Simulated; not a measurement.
# Relaxation around a Cu interstitial in CaF₂

A Cu interstitial in CaF₂, a crystal with space group Fm3̄m: charge state +2, in a supercell of 82 atoms whose total spin moment was set to 1 μB. The atoms were relaxed with PBEsol.

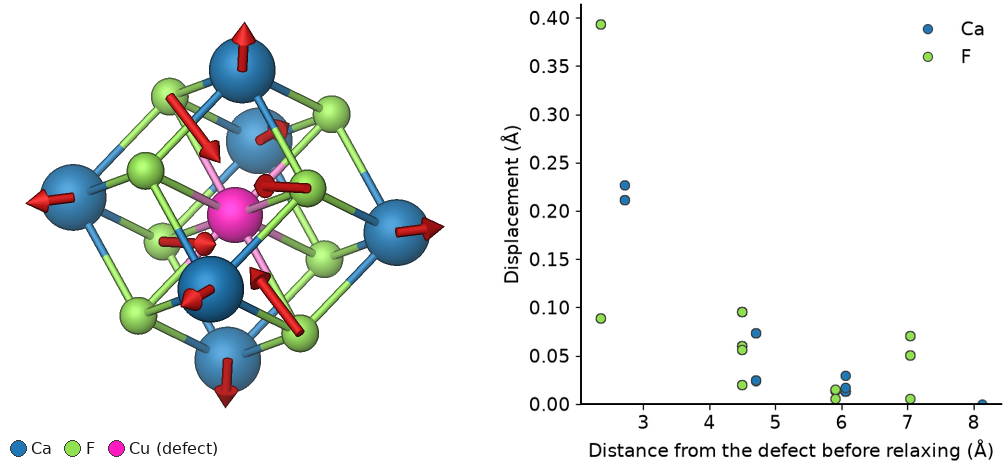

Left: the surroundings of the defect before relaxing, with arrows 4 times as long as the displacements. Right: how far each other atom moves.

The nearest neighbours of the Cu atom are eight F. Some of them move toward it and others away: F from 2.35 Å to 1.97–2.40 Å. The largest displacement of another atom is 0.39 Å; beyond 5.7 Å, half the shortest distance between a defect and its periodic image, no atom moves by more than 0.08 Å.

Run time: 7.4 min on 4 threads of Arm Neoverse V2, shared host (relaxation of atoms, PBEsol, spin-polarised, Ca27CuF54, 82 atoms, charge +2, k-mesh 1×1×1, cutoff 420 eV).
